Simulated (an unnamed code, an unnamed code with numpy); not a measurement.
# GaAs: band edges, effective masses and transport, part 2 of 2

Wanted: the gap, valleys, effective masses and constant-relaxation-time transport of GaAs.

unnamed code; DFT r2SCAN, scalar-relativistic, plane waves, PAW; PAW set soft_1.

So far, gap on the ground-state mesh (eV): step 2 (a first look on a coarse mesh) 1.02; step 3 (relaxing cell and atoms, k-mesh 8×8×8, smearing width 0.02 eV) 0.970. The relaxed cell has a = 5.665 Å (conventional setting).

**6. Locating the extrema**

An extremum need not lie on a mesh point. Small steps around each candidate give slope and curvature, and a Newton step moves towards the true extremum.

The input, input.yaml:

```yaml
crystal:
  lattice:
    - [0.0, 2.8326377943, 2.8326377943]
    - [2.8326377943, 0.0, 2.8326377943]
    - [2.8326377943, 2.8326377943, 0.0]
  atoms:
    - { symbol: Ga, position: [0.0, 0.0, 0.0] }
    - { symbol: As, position: [0.25, 0.25, 0.25] }
kpoints:
  mp_grid: { grid: [8, 8, 8] }
hamiltonian:
  xc: r2scan
  pseudopotentials: { kind: paw, paw: { folder: soft_1 } }
scf:
  occupations: { method: gaussian, width: 0.01 }
  n_extra_bands: 8
output:
  eigenvalues: true
  eigenstates:
    kpoints:
      - [0.0, 0.444444444, 0.444444444]
      - [0.0, 0.468500706, 0.468500706]
      - [0.024056261, 0.444444444, 0.468500706]
      - [0.024056261, 0.468500706, 0.444444444]
      - [0.017010345, 0.46145479, 0.478465135]
      - [-0.017010345, 0.46145479, 0.444444444]
      - [0.017010345, 0.478465135, 0.46145479]
      - [-0.017010345, 0.444444444, 0.46145479]
      - [0.034020691, 0.46145479, 0.46145479]
      - [0.0, 0.427434099, 0.46145479]
      - [0.0, 0.420388183, 0.420388183]
      - [-0.024056261, 0.444444444, 0.420388183]
      - [-0.024056261, 0.420388183, 0.444444444]
      - [-0.017010345, 0.427434099, 0.410423754]
      - [0.017010345, 0.427434099, 0.444444444]
      - [-0.017010345, 0.410423754, 0.427434099]
      - [0.017010345, 0.444444444, 0.427434099]
      - [-0.034020691, 0.427434099, 0.427434099]
      - [0.0, 0.46145479, 0.427434099]
checkpoint:
  read: start.run
  write: ck
  compress: false
  write_wavefunctions: false
  write_every: 100000
```

Started as:

```bash
$ dft run input.yaml --threads 4 --pin off --max-ram 9216MiB --backend cpu --events-out ev --progress --plain --runs-dir out
```

Numbers of over 12 decimals in the logs are rounded to 6 here.

What it wrote:

```text
[...]
Crystal: 2 atoms, lattice volume = 45.457 Å³
Basis set: ecut = 500 eV, 1139 PW (Γ), exchange–correlation on 120×120×120 points (64 copies of the dense FFT grid, shifted against one another)
Bands: 22, of which v1, the nominal top of the filled ones, is band 14 counted from 1 (13 counted from 0)
Symmetry: 24 space group operations
[...]
k-points: 29 of 512 (time reversal used)
[...]
SCF iter   2: F=-8655.770116 eV  HF=-8655.770116 eV  |F-HF|=3.64e-11  |Δ(HF+E_count)|=   2.01e-8  Δρ=2.16e-7  dr2=3.41e-11  dr2_τ=1.99e-12  ethr=1.00e-12  ⟨swp⟩=4.9  Hψ=2231  notcnv=0
SCF 1 converged in 2 iterations: F = -8655.770116 eV  dr2 = 3.41e-11
[...]
SCF converged after 2 iterations
Free energy (F): -8655.770116 eV
[...]
Internal energy: -8655.770116 eV  (E = F + TS)
E sigma→0 (E₀):  -8655.770116 eV
Fermi energy:    8.079517 eV
[...]
--- Band table (eV; the first three rows and the last of 29) ---
  k-point 0: bands = [... 10 lower, -5.5645, 7.5945, 7.5945, 7.5945, 8.5644, 11.6459, 11.6459, 11.6459, ... 4 higher]
  k-point 1: bands = [... 10 lower, -5.3735, 5.6878, 7.3546, 7.3546, 9.5535, 12.0043, 12.0043, 12.1603, ... 4 higher]
  k-point 2: bands = [... 10 lower, -4.8423, 3.4219, 6.9004, 6.9004, 9.4112, 12.5443, 12.5443, 14.0294, ... 4 higher]
  k-point 28: bands = [... 10 lower, -2.9085, 0.8395, 3.9840, 4.1918, 12.6010, 12.6619, 13.4952, 14.0880, ... 4 higher]
```

The job ended after 3.7 s (4 threads of AMD EPYC (Zen 3), shared host; peak memory 0.47 GiB; 11 s of CPU time).

**7. Locating the extrema**

input.yaml, the sections that differ from step 6:

```yaml
output:
  eigenvalues: true
  eigenstates:
    kpoints:
      - [0.0, 0.425225058, 0.425225058]
      - [0.0, 0.433243812, 0.433243812]
      - [0.008018754, 0.425225058, 0.433243812]
      - [0.008018754, 0.433243812, 0.425225058]
      - [0.005670115, 0.430895173, 0.436565289]
      - [-0.005670115, 0.430895173, 0.425225058]
      - [0.005670115, 0.436565289, 0.430895173]
      - [-0.005670115, 0.425225058, 0.430895173]
      - [0.01134023, 0.430895173, 0.430895173]
      - [0.0, 0.419554943, 0.430895173]
      - [0.0, 0.417206304, 0.417206304]
      - [-0.008018754, 0.425225058, 0.417206304]
      - [-0.008018754, 0.417206304, 0.425225058]
      - [-0.005670115, 0.419554943, 0.413884828]
      - [0.005670115, 0.419554943, 0.425225058]
      - [-0.005670115, 0.413884828, 0.419554943]
      - [0.005670115, 0.425225058, 0.419554943]
      - [-0.01134023, 0.419554943, 0.419554943]
      - [0.0, 0.430895173, 0.419554943]
# crystal, kpoints, hamiltonian, scf, checkpoint: as in step 6
```

What it wrote:

```text
[...]
Crystal: 2 atoms, lattice volume = 45.457 Å³
Basis set: ecut = 500 eV, 1139 PW (Γ), exchange–correlation on 120×120×120 points (64 copies of the dense FFT grid, shifted against one another)
Bands: 22, of which v1, the nominal top of the filled ones, is band 14 counted from 1 (13 counted from 0)
Symmetry: 24 space group operations
[...]
k-points: 29 of 512 (time reversal used)
[...]
--- Band table (eV; the first three rows and the last of 29) ---
  k-point 0: bands = [... 10 lower, -5.5645, 7.5945, 7.5945, 7.5945, 8.5644, 11.6459, 11.6459, 11.6459, ... 4 higher]
  k-point 1: bands = [... 10 lower, -5.3735, 5.6878, 7.3546, 7.3546, 9.5535, 12.0043, 12.0043, 12.1603, ... 4 higher]
  k-point 2: bands = [... 10 lower, -4.8423, 3.4219, 6.9004, 6.9004, 9.4112, 12.5443, 12.5443, 14.0294, ... 4 higher]
  k-point 28: bands = [... 10 lower, -2.9085, 0.8395, 3.9840, 4.1918, 12.6010, 12.6619, 13.4952, 14.0880, ... 4 higher]
[key lines of the parts left out:]
SCF converged after 2 iterations
Free energy (F): -8655.770116 eV
Fermi energy:    8.079517 eV
```

Elapsed: 3.6 s, on 4 threads; peak memory 0.47 GiB; 11 s of CPU time.

**8. Curvature at the band edges**

The curvature is taken from levels at small steps around each extremum, in 13 directions and at two step lengths.

input.yaml, the sections that differ from step 7:

```yaml
output:
  eigenvalues: true
  eigenstates:
    kpoints:
      - [0.0, 0.0, 0.0]
      - [0.0, 0.003606626, 0.003606626]
      - [0.003606626, 0.0, 0.003606626]
      - [0.003606626, 0.003606626, 0.0]
      - [0.00255027, 0.00255027, 0.00510054]
      - [-0.00255027, 0.00255027, 0.0]
      - [0.00255027, 0.00510054, 0.00255027]
      - [-0.00255027, 0.0, 0.00255027]
      [... 204 more points cut here ...]
# crystal, kpoints, hamiltonian, scf, checkpoint: as in step 7
```

What it wrote:

```text
[...]
Crystal: 2 atoms, lattice volume = 45.457 Å³
Basis set: ecut = 500 eV, 1139 PW (Γ), exchange–correlation on 120×120×120 points (64 copies of the dense FFT grid, shifted against one another)
Bands: 22, of which v1, the nominal top of the filled ones, is band 14 counted from 1 (13 counted from 0)
Symmetry: 24 space group operations
[...]
k-points: 29 of 512 (time reversal used)
[...]
SCF iter   2: F=-8655.770116 eV  HF=-8655.770116 eV  |F-HF|=3.64e-11  |Δ(HF+E_count)|=   2.01e-8  Δρ=2.16e-7  dr2=3.41e-11  dr2_τ=1.99e-12  ethr=1.00e-12  ⟨swp⟩=4.9  Hψ=2231  notcnv=0
SCF 1 converged in 2 iterations: F = -8655.770116 eV  dr2 = 3.41e-11
[...]
SCF converged after 2 iterations
Free energy (F): -8655.770116 eV
[...]
Internal energy: -8655.770116 eV  (E = F + TS)
E sigma→0 (E₀):  -8655.770116 eV
Fermi energy:    8.079517 eV
[...]
--- Band table (eV; the first three rows and the last of 29) ---
  k-point 0: bands = [... 10 lower, -5.5645, 7.5945, 7.5945, 7.5945, 8.5644, 11.6459, 11.6459, 11.6459, ... 4 higher]
  k-point 1: bands = [... 10 lower, -5.3735, 5.6878, 7.3546, 7.3546, 9.5535, 12.0043, 12.0043, 12.1603, ... 4 higher]
  k-point 2: bands = [... 10 lower, -4.8423, 3.4219, 6.9004, 6.9004, 9.4112, 12.5443, 12.5443, 14.0294, ... 4 higher]
  k-point 28: bands = [... 10 lower, -2.9085, 0.8395, 3.9840, 4.1918, 12.6010, 12.6619, 13.4952, 14.0880, ... 4 higher]
```

Elapsed: 12 s, on 4 threads; peak memory 0.51 GiB; 42 s of CPU time.

This step gave:

* gap: 0.9699 eV
* least direct gap at the extrema: 0.9699 eV

Principal masses from central differences at 0.008 and 0.03 1/Å; none where several bands meet, where no mass tensor could be fitted or where the gap at the point is too small for a parabola. Band extrema:

| band | point | k1 | k2 | k3 | valleys in the zone | degeneracy | E - E_VBM (eV) | direct gap there (eV) | m1 (m_e) | m2 (m_e) | m3 (m_e) | DOS mass of one valley (m_e) | conductivity mass (m_e) | non-parabolicity (1/eV) |
| --- | --- | --- | --- | --- | --- | --- | --- | --- | --- | --- | --- | --- | --- | --- |
| conduction | Γ | 0 | 0 | 0 | 1 | 1 | 0.9699 | 0.9699 | 0.0512 | 0.0512 | 0.0512 | 0.0512 | 0.0512 | 1.1 |
| conduction | L | 0 | 0 | -0.5 | 4 | 1 | 1.359 | 2.534 | 0.109 | 0.109 | 1.72 | 0.274 | 0.159 | 0.31 |
| conduction | Γ-X 0.85 | 0 | 0.4245 | 0.4245 | 6 | 1 | 1.717 | 4.371 | 0.215 | 0.215 | 1.01 | 0.36 | 0.291 | - |
| valence | Γ | 0 | 0 | 0 | 1 | 3 | 0 | 0.9699 | - | - | - | - | - | - |

Cartesian directions of the cell. Directional masses, by row:

| band | point | branch from the edge | offset from the edge (eV) | m along 100 (m_e) | m along 010 (m_e) | m along 001 (m_e) | m along 110 (m_e) | m along 101 (m_e) | m along 011 (m_e) | m along 111 (m_e) |
| --- | --- | --- | --- | --- | --- | --- | --- | --- | --- | --- |
| conduction | Γ | 1 | 0 | 0.0511 | 0.0511 | 0.0511 | 0.0512 | 0.0512 | 0.0512 | 0.0512 |
| conduction | L | 1 | 0 | 0.159 | 0.159 | 0.159 | 0.291 | 0.109 | 0.109 | 0.122 |
| conduction | Γ-X 0.85 | 1 | 0 | 1.02 | 0.215 | 0.215 | 0.354 | 0.354 | 0.215 | 0.291 |
| valence | Γ | 1 | 0 | 0.341 | 0.341 | 0.341 | 2.34 | 2.34 | 2.34 | 0.794 |
| valence | Γ | 2 | 0 | 0.341 | 0.341 | 0.341 | 0.341 | 0.341 | 0.341 | 0.794 |
| valence | Γ | 3 | 0 | 0.0507 | 0.0507 | 0.0507 | 0.045 | 0.045 | 0.045 | 0.0434 |

The band alignment (eV, zero at the valence-band maximum):

|  | energy (eV) |
| --- | --- |
| conduction Γ | 0.97 |
| conduction L | 1.36 |
| conduction Γ-X 0.85 | 1.72 |
| valence Γ | 0.00 |
| valence Γ | 0.00 |
| valence Γ | 0.00 |

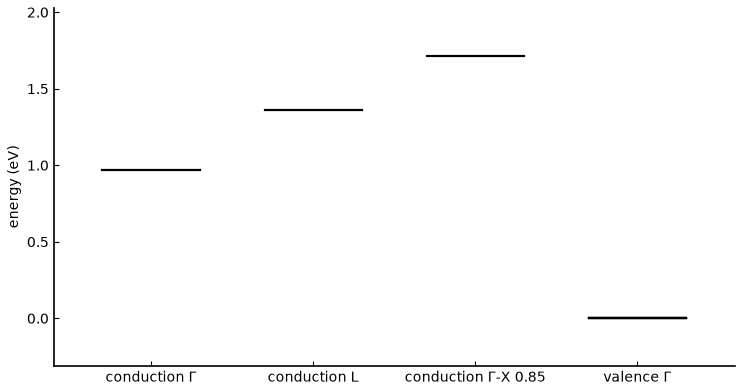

Band alignment.

The refined gap is 0.970 eV, within a few meV of the value on the ground-state mesh. The valence top is threefold here, which spin–orbit coupling would split.

**9. Transport from the interpolated bands**

The bands are interpolated by star functions and summed on a fine mesh. With rigid bands and one relaxation time τ, the Seebeck coefficient is free of τ and the conductivities scale with it.

This step: DFT r2SCAN, scalar-relativistic, plane waves, PAW; PAW set soft_1 (unnamed code with numpy post-processing).

This step gave:

| Quantity | Value |
| --- | --- |
| hole density-of-states mass at 300 K | 1.09 m_e, all valleys |
| electron density-of-states mass at 300 K | 0.0606 m_e, all valleys; rough where light |
| gap used | 0.9699 eV |

Rigid bands, constant relaxation time; rows that the mesh does not resolve are left out; x, y and z agree. Transport, by row, the first 40 of 43 rows:

| T (K) | doping (cm^-3, + holes) | mu - E_VBM (eV) | S x (uV/K) | sigma/tau x (1/(Ω m s)) | kappa_e/tau x (W/(m K s)) | S² sigma/tau x (W/(m K² s)) | R_H, B along z (cm³/C) | Lorenz number (1e-8 V²/K²) | conductivity mass (m_e) | minority/majority carriers | mean S with tau ~ 1/DOS (uV/K) |
| --- | --- | --- | --- | --- | --- | --- | --- | --- | --- | --- | --- |
| 300 | -1.00e21 | 1.759 | -31.5 | 1.30e20 | 9.55e14 | 1.29e11 | -0.00515 | 2.46 | 0.217 | 8.00e-32 | 15.1 |
| 300 | -3.00e20 | 1.55 | -44.8 | 4.84e19 | 3.41e14 | 9.71e10 | -0.0179 | 2.35 | 0.175 | 8.70e-28 | -21.4 |
| 300 | -1.00e20 | 1.435 | -74.7 | 1.90e19 | 1.39e14 | 1.06e11 | -0.0579 | 2.43 | 0.148 | 2.30e-25 | 22.4 |
| 300 | -3.00e19 | 1.345 | -69 | 7.49e18 | 6.97e13 | 3.57e10 | -0.207 | 3.1 | 0.113 | 2.40e-23 | 50.2 |
| 300 | 1.00e17 | 0.1461 | 734.1 | 7.20e15 | 4.39e10 | 3.88e9 | 77.2 | 2.03 | 0.391 | 5.40e-14 | 659.5 |
| 300 | 1.00e18 | 0.0863 | 535.9 | 7.21e16 | 4.39e11 | 2.07e10 | 7.71 | 2.03 | 0.391 | 5.40e-16 | 461.6 |
| 300 | 3.00e18 | 0.0574 | 441.8 | 2.17e17 | 1.32e12 | 4.24e10 | 2.56 | 2.03 | 0.39 | 5.80e-17 | 368.2 |
| 300 | 1.00e19 | 0.0242 | 340.1 | 7.30e17 | 4.40e12 | 8.45e10 | 0.756 | 2.01 | 0.386 | 4.90e-18 | 268.7 |
| 300 | 3.00e19 | -0.0095 | 250.7 | 2.24e18 | 1.32e13 | 1.41e11 | 0.242 | 1.96 | 0.378 | 4.40e-19 | 186.9 |
| 300 | 1.00e20 | -0.0567 | 157.6 | 7.80e18 | 4.42e13 | 1.94e11 | 0.0665 | 1.89 | 0.361 | 2.10e-20 | 120.5 |
| 300 | 3.00e20 | -0.1266 | 79.5 | 2.38e19 | 1.48e14 | 1.51e11 | 0.02 | 2.07 | 0.355 | 4.70e-22 | 60.6 |
| 300 | 1.00e21 | -0.2835 | 35.6 | 7.04e19 | 5.09e14 | 8.92e10 | 0.00547 | 2.41 | 0.401 | 3.30e-25 | 17.3 |
| 600 | -1.00e21 | 1.742 | -60.8 | 1.26e20 | 1.88e15 | 4.66e11 | -0.00521 | 2.49 | 0.224 | 2.10e-16 | 9.5 |
| 600 | -3.00e20 | 1.537 | -88.7 | 4.70e19 | 6.63e14 | 3.70e11 | -0.0181 | 2.35 | 0.18 | 3.80e-14 | -12.6 |
| 600 | -1.00e20 | 1.409 | -126.8 | 1.84e19 | 2.90e14 | 2.95e11 | -0.059 | 2.63 | 0.153 | 1.30e-12 | 51.4 |
| 600 | -3.00e19 | 1.295 | -130 | 7.03e18 | 1.50e14 | 1.19e11 | -0.215 | 3.56 | 0.12 | 4.10e-11 | 21.2 |
| 600 | -1.00e19 | 1.176 | -118.2 | 3.05e18 | 5.92e13 | 4.26e10 | -0.647 | 3.23 | 0.0924 | 1.20e-9 | -42.9 |
| 600 | -1.00e18 | 0.9752 | -240.9 | 3.82e17 | 5.21e12 | 2.22e10 | -6.38 | 2.27 | 0.0738 | 5.90e-7 | -190.9 |
| 600 | -1.00e17 | 0.8441 | -430.4 | 3.93e16 | 5.08e11 | 7.28e9 | -63.7 | 2.16 | 0.0718 | 7.50e-5 | -381.1 |
| 600 | 1.00e17 | 0.3528 | 815.6 | 7.62e15 | 8.61e10 | 5.07e9 | 64.8 | 1.88 | 0.37 | 7.70e-5 | 717.8 |
| 600 | 1.00e18 | 0.2336 | 618.1 | 7.62e16 | 7.84e11 | 2.91e10 | 6.5 | 1.72 | 0.37 | 7.70e-7 | 566.7 |
| 600 | 3.00e18 | 0.1764 | 523.5 | 2.29e17 | 2.35e12 | 6.27e10 | 2.16 | 1.71 | 0.37 | 8.40e-8 | 472.8 |
| 600 | 1.00e19 | 0.113 | 420 | 7.63e17 | 7.86e12 | 1.35e11 | 0.647 | 1.72 | 0.369 | 7.40e-9 | 370.4 |
| 600 | 3.00e19 | 0.0527 | 326.2 | 2.30e18 | 2.38e13 | 2.44e11 | 0.213 | 1.73 | 0.368 | 7.70e-10 | 279.1 |
| 600 | 1.00e20 | -0.0212 | 225.2 | 7.69e18 | 8.16e13 | 3.90e11 | 0.0621 | 1.77 | 0.366 | 5.50e-11 | 184.9 |
| 600 | 3.00e20 | -0.1104 | 138.8 | 2.28e19 | 2.64e14 | 4.40e11 | 0.0197 | 1.93 | 0.37 | 3.30e-12 | 105 |
| 600 | 1.00e21 | -0.2751 | 71.1 | 6.98e19 | 9.46e14 | 3.53e11 | 0.00544 | 2.26 | 0.404 | 4.10e-14 | 40.2 |
| 900 | -1.00e21 | 1.717 | -91 | 1.22e20 | 2.70e15 | 1.01e12 | -0.00527 | 2.47 | 0.232 | 4.30e-11 | 2.6 |
| 900 | -3.00e20 | 1.51 | -129.9 | 4.49e19 | 9.87e14 | 7.58e11 | -0.0185 | 2.44 | 0.188 | 2.10e-9 | 9.8 |
| 900 | -1.00e20 | 1.367 | -172.6 | 1.74e19 | 4.41e14 | 5.19e11 | -0.0605 | 2.81 | 0.162 | 3.90e-8 | 28.8 |
| 900 | -3.00e19 | 1.232 | -195.7 | 6.41e18 | 2.11e14 | 2.46e11 | -0.222 | 3.66 | 0.132 | 7.50e-7 | -22.5 |
| 900 | -1.00e19 | 1.112 | -214.9 | 2.60e18 | 9.06e13 | 1.20e11 | -0.685 | 3.88 | 0.109 | 1.10e-5 | -84.7 |
| 900 | -3.00e18 | 0.9917 | -271.8 | 8.87e17 | 2.92e13 | 6.55e10 | -2.28 | 3.65 | 0.0953 | 1.70e-4 | -166.3 |
| 900 | -1.00e18 | 0.8954 | -349.2 | 3.11e17 | 1.01e13 | 3.79e10 | -6.8 | 3.59 | 0.0907 | 0.0017 | -250.1 |
| 900 | -1.00e17 | 0.7225 | -478.9 | 3.81e16 | 3.66e12 | 8.74e9 | -54.6 | 10.7 | - | 0.14 | -430.8 |
| 900 | 1.00e17 | 0.569 | 274.6 | 1.38e16 | 7.27e12 | 1.04e9 | -37.7 | 58.3 | - | 0.14 | -560.6 |
| 900 | 1.00e18 | 0.4017 | 652.9 | 7.56e16 | 2.46e12 | 3.22e10 | 5.74 | 3.62 | 0.374 | 0.0019 | 189.1 |
| 900 | 3.00e18 | 0.3164 | 569.3 | 2.25e17 | 3.93e12 | 7.28e10 | 2.01 | 1.94 | 0.376 | 2.10e-4 | 458.1 |
| 900 | 1.00e19 | 0.222 | 467 | 7.48e17 | 1.18e13 | 1.63e11 | 0.606 | 1.75 | 0.377 | 1.80e-5 | 414 |
| 900 | 3.00e19 | 0.1341 | 373 | 2.24e18 | 3.52e13 | 3.12e11 | 0.201 | 1.74 | 0.377 | 2.00e-6 | 325.9 |

Mean of the diagonal. Table of Seebeck coefficient by p-type doping:

| p-type doping (cm^-3) | 300 K (μV/K) | 600 K (μV/K) | 900 K (μV/K) |
| --- | --- | --- | --- |
| 1.0e17 | 734 | 816 | 275 |
| 1.0e18 | 536 | 618 | 653 |
| 3.0e18 | 442 | 524 | 569 |
| 1.0e19 | 340 | 420 | 467 |
| 3.0e19 | 251 | 326 | 373 |
| 1.0e20 | 158 | 225 | 271 |
| 3.0e20 | 79.5 | 139 | 183 |
| 1.0e21 | 35.6 | 71.1 | 103 |

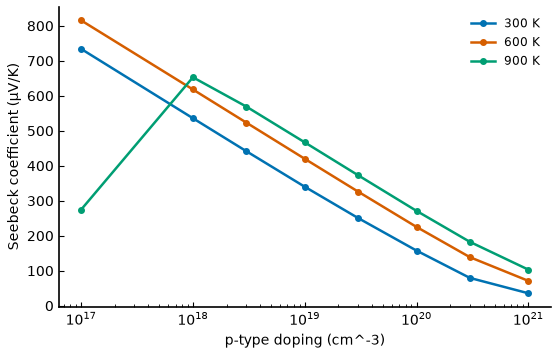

Seebeck coefficient against p-type doping.

Table of density of states by energy, zero at the valence-band maximum; read off at these points:

| energy (eV) | density of states (states/eV/cell) |
| --- | --- |
| -1.50 | 1.22 |
| -1.25 | 1.26 |
| -1.00 | 0.768 |
| -0.75 | 0.538 |
| -0.50 | 0.345 |
| -0.25 | 0.219 |
| 0.00 | 0.014 |
| 0.25 | 0 |
| 0.50 | 0 |
| 0.75 | 0 |
| 1.00 | 0.001 |
| 1.25 | 0.0035 |
| 1.50 | 0.067 |
| 1.75 | 0.243 |
| 2.00 | 0.574 |
| 2.25 | 0.895 |

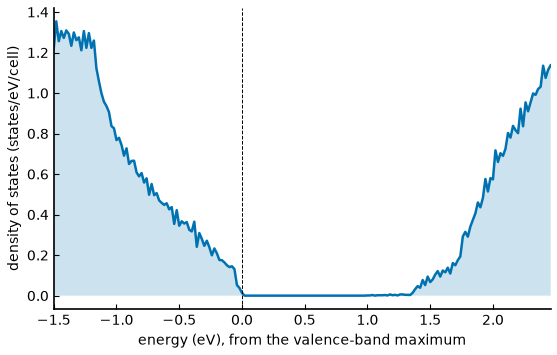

Density of states against energy.

The hot, lightly doped rows show conduction by both carriers. Its onset is set by the gap, which a semilocal level does not get right.

Settings: bands on 18×18×18 points, 1247 star functions (5 a point), sums on 108×108×108; no shift of the gap.

The thermal density-of-states mass of electrons, 0.061 mₑ, differs from 0.051 mₑ from the curvature and the valley count: the sum on the mesh is rough for so light a band.

**10. Summary of results**

```
gap                                                      : 0.970 eV, direct
valence-band maximum                                     : Γ
conduction-band minimum                                  : Γ
electron masses (mₑ)                                     : 0.0512, 0.0512, 0.0512
hole masses along [100], from the top branch down (mₑ)   : 0.341, 0.341, 0.0507
hole masses along [111], from the top branch down (mₑ)   : 0.794, 0.794, 0.0434
Seebeck coefficient at 300 K, p-type 1e19 cm⁻³ (x, y, z) : 340, 340, 340 µV/K
```

GaAs has a direct gap of 0.97 eV at this level, from Γ to Γ, with conductivity masses of 0.051 mₑ (from the curvature) for electrons and 0.39 mₑ (thermal average) for holes. The conduction valley is nearly isotropic. It turns non-parabolic quickly (1.1 per eV), so the mass rises with filling. The valence top is 3-fold degenerate, so holes have several branches whose masses depend on direction. Spin–orbit coupling, left out here, would split a branch off, which lowers the hole density of states and the p-type Seebeck coefficient. At 1e20 cm⁻³ and 300 K the power factor over τ is larger for holes, by a factor of 1.8; equal relaxation times are assumed, which favours heavy bands. At low doping and high temperature, carriers excited across this gap cut the Seebeck coefficient and raise the Lorenz number. In a two-band k·p picture mₑ/m* = 1 + E_P/E_g, which gives a Kane energy of 18 eV: the mass scales with the gap, so a level that opens the gap makes the electrons heavier. Between 1e17 and 1e18 cm⁻³ the Seebeck coefficient of holes falls by 198 µV/K, the (k/e) ln 10 = 198 µV/K a decade of a non-degenerate gas. Semilocal functionals usually give gaps that are too small, and light masses that are too light along with them. Spin–orbit coupling is left out, which can shift and split bands of the heavier elements. The PAW files were made for PBE, whichever functional acts on the valence electrons.

Calculation against experiment:

| quantity | measured | r2SCAN |
| --- | --- | --- |
| lattice constant a (Å) | 5.653 | 5.665 (+0.2 %) |
| band gap (direct gap) (eV) | 1.412 | 0.97 (-0.44 eV) |

Measured values from pmc:9457441 (2022) and arxiv:0805.2212 (2008).

Verdict: The lattice constant a is off by +0.2 %: good agreement. The band gap is off by -0.44 eV: a clear miss. Local and semilocal functionals usually give gaps below the measured ones. Zero-point and thermal motion shift the measured gap. The grades are ours: good and fair within 0.7 and 1.5 % for the lattice constant a. For lattice constants the calculation has a static lattice, without zero-point motion or thermal expansion.

[Launcher and loader lines and one remark on files are left out of these logs.]

[Logs are printed without paths, hosts, clocks, repeated set-up lines and the standing remarks that a program may print on its own settings, such as how far it seeks lower states.]

[Hosts, paths, dates, database ids (printed as entryN), source tags and the programs' standing remarks are cut or masked in the printed files.]
